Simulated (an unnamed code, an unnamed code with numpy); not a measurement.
# Band extrema and thermoelectric coefficients of AlAs, part 2 of 2

How do electrons and holes move in AlAs? Find the band edges, their curvature and the transport coefficients against doping.

unnamed code; DFT PBE, scalar-relativistic, plane waves, norm-conserving pseudopotentials.

So far, gap on the ground-state mesh (eV): 1.44 in steps 2, 3 and 5.

## Step 6: Boltzmann transport at constant relaxation time

Boltzmann transport with one relaxation time: doping only moves the chemical potential, and τ drops out of the Seebeck and Hall coefficients.

This step: DFT PBE, scalar-relativistic, plane waves, norm-conserving pseudopotentials (unnamed code with numpy post-processing).

Numbers from this step:

| Quantity | Value |
| --- | --- |
| hole density-of-states mass at 300 K | 1.8 m_e, all valleys |
| electron density-of-states mass at 300 K | 0.764 m_e, all valleys; rough where light |
| gap used | 1.443 eV |

Rigid bands, constant relaxation time; rows that the mesh does not resolve are left out; x, y and z agree. Transport, by row, the first 40 of 48 rows:

| T (K) | doping (cm^-3, + holes) | mu - E_VBM (eV) | S x (uV/K) | sigma/tau x (1/(Ω m s)) | kappa_e/tau x (W/(m K s)) | S² sigma/tau x (W/(m K² s)) | R_H, B along z (cm³/C) | Lorenz number (1e-8 V²/K²) | conductivity mass (m_e) | minority/majority carriers | mean S with tau ~ 1/DOS (uV/K) |
| --- | --- | --- | --- | --- | --- | --- | --- | --- | --- | --- | --- |
| 300 | -1.00e21 | 1.841 | -29.6 | 6.47e19 | 4.72e14 | 5.65e10 | -0.00441 | 2.43 | 0.436 | 7.10e-33 | -12.1 |
| 300 | -3.00e20 | 1.638 | -53.8 | 2.22e19 | 1.55e14 | 6.41e10 | -0.0178 | 2.33 | 0.382 | 6.20e-29 | -28.4 |
| 300 | -1.00e20 | 1.536 | -99.8 | 8.04e18 | 5.16e13 | 8.01e10 | -0.0555 | 2.14 | 0.351 | 9.50e-27 | -65 |
| 300 | -3.00e19 | 1.473 | -178.6 | 2.50e18 | 1.46e13 | 7.99e10 | -0.187 | 1.95 | 0.338 | 3.60e-25 | -137 |
| 300 | -1.00e19 | 1.435 | -264.9 | 8.43e17 | 4.73e12 | 5.91e10 | -0.562 | 1.87 | 0.334 | 4.80e-24 | -219.2 |
| 300 | -3.00e18 | 1.4 | -365.5 | 2.54e17 | 1.40e12 | 3.39e10 | -1.88 | 1.84 | 0.333 | 6.20e-23 | -317.8 |
| 300 | -1.00e18 | 1.37 | -459.2 | 8.46e16 | 4.65e11 | 1.78e10 | -5.63 | 1.83 | 0.333 | 5.80e-22 | -410.9 |
| 300 | -1.00e17 | 1.31 | -657.2 | 8.47e15 | 4.64e10 | 3.66e9 | -56.3 | 1.83 | 0.333 | 5.90e-20 | -608.6 |
| 300 | 1.00e17 | 0.1657 | 794.3 | 5.69e15 | 2.97e10 | 3.59e9 | 64.2 | 1.74 | 0.496 | 5.90e-20 | 732.9 |
| 300 | 1.00e18 | 0.106 | 595.9 | 5.69e16 | 2.97e11 | 2.02e10 | 6.42 | 1.74 | 0.495 | 5.90e-22 | 534.8 |
| 300 | 3.00e18 | 0.0774 | 501.4 | 1.71e17 | 8.91e11 | 4.30e10 | 2.14 | 1.74 | 0.495 | 6.50e-23 | 440.9 |
| 300 | 1.00e19 | 0.0453 | 398.1 | 5.72e17 | 2.97e12 | 9.07e10 | 0.637 | 1.73 | 0.493 | 5.60e-24 | 339.7 |
| 300 | 3.00e19 | 0.0145 | 304.7 | 1.73e18 | 8.95e12 | 1.61e11 | 0.209 | 1.72 | 0.488 | 5.70e-25 | 252 |
| 300 | 1.00e20 | -0.0246 | 204.3 | 5.88e18 | 3.05e13 | 2.46e11 | 0.0601 | 1.73 | 0.479 | 3.80e-26 | 167.4 |
| 300 | 3.00e20 | -0.0746 | 117.3 | 1.77e19 | 9.99e13 | 2.43e11 | 0.0187 | 1.88 | 0.478 | 1.80e-27 | 96.8 |
| 300 | 1.00e21 | -0.1801 | 52.1 | 5.35e19 | 3.73e14 | 1.45e11 | 0.0051 | 2.32 | 0.527 | 9.20e-30 | 30.1 |
| 600 | -1.00e21 | 1.833 | -59.4 | 6.46e19 | 9.32e14 | 2.28e11 | -0.00435 | 2.41 | 0.437 | 7.60e-17 | -26.5 |
| 600 | -3.00e20 | 1.625 | -103.8 | 2.16e19 | 2.85e14 | 2.33e11 | -0.0174 | 2.2 | 0.391 | 1.40e-14 | -61.4 |
| 600 | -1.00e20 | 1.511 | -171.2 | 7.68e18 | 9.26e13 | 2.25e11 | -0.0544 | 2.01 | 0.367 | 3.90e-13 | -123 |
| 600 | -3.00e19 | 1.426 | -263.5 | 2.37e18 | 2.71e13 | 1.64e11 | -0.184 | 1.91 | 0.357 | 6.70e-12 | -212.3 |
| 600 | -1.00e19 | 1.363 | -354.7 | 7.96e17 | 8.93e12 | 1.00e11 | -0.552 | 1.87 | 0.354 | 6.80e-11 | -302.3 |
| 600 | -3.00e18 | 1.298 | -457.2 | 2.39e17 | 2.67e12 | 5.00e10 | -1.84 | 1.86 | 0.353 | 8.00e-10 | -404.4 |
| 600 | -1.00e18 | 1.241 | -551.5 | 7.98e16 | 8.88e11 | 2.43e10 | -5.53 | 1.85 | 0.353 | 7.30e-9 | -498.5 |
| 600 | -1.00e17 | 1.121 | -749.8 | 7.99e15 | 8.88e10 | 4.49e9 | -55.3 | 1.85 | 0.353 | 7.30e-7 | -696.7 |
| 600 | 1.00e17 | 0.3907 | 868.4 | 5.67e15 | 5.63e10 | 4.28e9 | 56.8 | 1.66 | 0.497 | 7.30e-7 | 827.8 |
| 600 | 1.00e18 | 0.2716 | 670 | 5.67e16 | 5.63e11 | 2.54e10 | 5.68 | 1.66 | 0.497 | 7.30e-9 | 629.5 |
| 600 | 3.00e18 | 0.2146 | 575.3 | 1.70e17 | 1.69e12 | 5.63e10 | 1.89 | 1.66 | 0.497 | 8.10e-10 | 534.9 |
| 600 | 1.00e19 | 0.1518 | 471.7 | 5.67e17 | 5.65e12 | 1.26e11 | 0.566 | 1.66 | 0.497 | 7.20e-11 | 431.7 |
| 600 | 3.00e19 | 0.0933 | 377.4 | 1.70e18 | 1.70e13 | 2.42e11 | 0.188 | 1.67 | 0.497 | 7.70e-12 | 338.3 |
| 600 | 1.00e20 | 0.0251 | 274.9 | 5.66e18 | 5.79e13 | 4.27e11 | 0.0557 | 1.71 | 0.498 | 6.20e-13 | 238.4 |
| 600 | 3.00e20 | -0.0486 | 184.6 | 1.68e19 | 1.83e14 | 5.71e11 | 0.018 | 1.82 | 0.505 | 5.00e-14 | 151.4 |
| 600 | 1.00e21 | -0.1686 | 101.6 | 5.24e19 | 6.65e14 | 5.41e11 | 0.00506 | 2.11 | 0.538 | 1.50e-15 | 69.4 |
| 900 | -1.00e21 | 1.82 | -89.5 | 6.44e19 | 1.40e15 | 5.15e11 | -0.00428 | 2.42 | 0.438 | 2.30e-11 | -42.4 |
| 900 | -3.00e20 | 1.601 | -147.2 | 2.11e19 | 4.13e14 | 4.56e11 | -0.0168 | 2.18 | 0.401 | 1.30e-9 | -93.5 |
| 900 | -1.00e20 | 1.47 | -223.5 | 7.35e18 | 1.35e14 | 3.67e11 | -0.0526 | 2.04 | 0.383 | 2.10e-8 | -166.7 |
| 900 | -3.00e19 | 1.36 | -320.1 | 2.25e18 | 3.99e13 | 2.30e11 | -0.178 | 1.97 | 0.376 | 2.90e-7 | -261.8 |
| 900 | -1.00e19 | 1.269 | -412.6 | 7.54e17 | 1.32e13 | 1.28e11 | -0.536 | 1.95 | 0.374 | 2.80e-6 | -353.9 |
| 900 | -3.00e18 | 1.174 | -515.6 | 2.27e17 | 3.98e12 | 6.02e10 | -1.79 | 1.95 | 0.373 | 3.20e-5 | -456.7 |
| 900 | -1.00e18 | 1.088 | -609.6 | 7.56e16 | 1.38e12 | 2.81e10 | -5.36 | 2.03 | 0.373 | 2.90e-4 | -551 |
| 900 | -1.00e17 | 0.9116 | -766.4 | 7.93e15 | 7.01e11 | 4.66e9 | -49.5 | 9.82 | 0.365 | 0.028 | -736.8 |

Mean of the diagonal. The Seebeck coefficient by p-type doping:

| p-type doping (cm^-3) | 300 K (μV/K) | 600 K (μV/K) | 900 K (μV/K) |
| --- | --- | --- | --- |
| 1.0e17 | 794 | 868 | 839 |
| 1.0e18 | 596 | 670 | 717 |
| 3.0e18 | 501 | 575 | 623 |
| 1.0e19 | 398 | 472 | 520 |
| 3.0e19 | 305 | 377 | 425 |
| 1.0e20 | 204 | 275 | 323 |
| 3.0e20 | 117 | 185 | 232 |
| 1.0e21 | 52.1 | 102 | 142 |

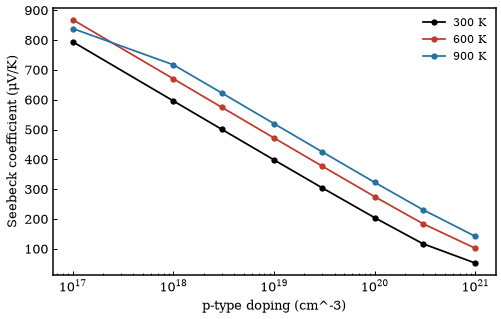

Seebeck coefficient, plotted against p-type doping.

Density of states against energy, zero at the valence-band maximum; read off at these points:

| energy (eV) | density of states (states/eV/cell) |
| --- | --- |
| -1.500 | 1.66 |
| -1.460 | 1.67 |
| -1.250 | 1.54 |
| -1.200 | 1.63 |
| -1.000 | 1.47 |
| -0.750 | 1.19 |
| -0.500 | 0.677 |
| -0.250 | 0.453 |
| 0.000 | 0.021 |
| 0.250 | 0 |
| 0.500 | 0 |
| 0.750 | 0 |
| 1.000 | 0 |
| 1.250 | 0 |
| 1.500 | 0.049 |
| 1.750 | 0.164 |
| 2.000 | 0.275 |
| 2.250 | 0.492 |
| 2.500 | 0.77 |
| 2.750 | 1.18 |
| 2.880 | 1.44 |
| 2.920 | 1.62 |

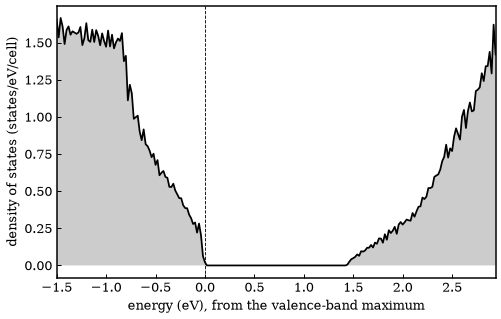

Density of states, plotted against energy.

Settings: bands on 16×16×16 points, 940 star functions (5 a point), sums on 99×99×99; no shift of the gap.

The thermal density-of-states mass of electrons, 0.76 mₑ, agrees with 0.76 mₑ from the curvature and the valley count.

## Step 7: Results

| Property | Result |
| --- | --- |
| gap | 1.443 eV, indirect |
| valence-band maximum | Γ |
| conduction-band minimum | X |
| electron masses (mₑ) | 0.238, 0.238, 0.855 |
| electron valleys | 3 |
| hole masses along [100], from the top branch down (mₑ) | 0.48, 0.48, 0.119 |
| hole masses along [111], from the top branch down (mₑ) | 1.21, 1.21, 0.0916 |
| Seebeck coefficient at 300 K, n-type 1e19 cm⁻³ (x, y, z) | -265, -265, -265 µV/K |
| Seebeck coefficient at 300 K, p-type 1e19 cm⁻³ (x, y, z) | 398, 398, 398 µV/K |

AlAs has an indirect gap of 1.44 eV at this level, from Γ to X, with conductivity masses of 0.31 mₑ (from the curvature) for electrons and 0.49 mₑ (thermal average) for holes. The conduction valley is strongly anisotropic: its heaviest mass is 3.6 times its lightest. The valence top is 3-fold degenerate, so holes have several branches whose masses depend on direction. Spin–orbit coupling, left out here, would split a branch off, which lowers the hole density of states and the p-type Seebeck coefficient. At 1e20 cm⁻³ and 300 K the power factor over τ is larger for holes, by a factor of 3.1; equal relaxation times are assumed, which favours heavy bands. Between 1e17 and 1e18 cm⁻³ the Seebeck coefficient of holes falls by 198 µV/K, the (k/e) ln 10 = 198 µV/K a decade of a non-degenerate gas. Semilocal functionals usually give gaps that are too small, and light masses that are too light along with them. Spin–orbit coupling is left out, which can shift and split bands of the heavier elements. The cell is held at the given size, where this functional leaves a pressure of 2.6 GPa; gaps, masses and elastic constants belong to that cell.

Wall times in the study that this comes from, which may hold more runs than are used here (unnamed code, PBE, AlAs, 2 atoms, cutoff 1142.9 eV), all on 4 threads of Arm Neoverse V1, shared host:

| run | k-mesh | dense mesh | wall time |
| --- | --- | --- | --- |
| SCF | 6×6×6 | – | 1.1 s |
| SCF | 8×8×8 | – | 2.6 s |
| SCF, dense-mesh levels and bands, from a saved state | 8×8×8 | 16×16×16 | 11 s |
| SCF and states at listed k-points, from a saved state | 8×8×8 | – | 14 s |

[Hosts, paths, dates, database ids (printed as entryN), source tags and the programs' standing remarks are cut or masked in the printed files.]
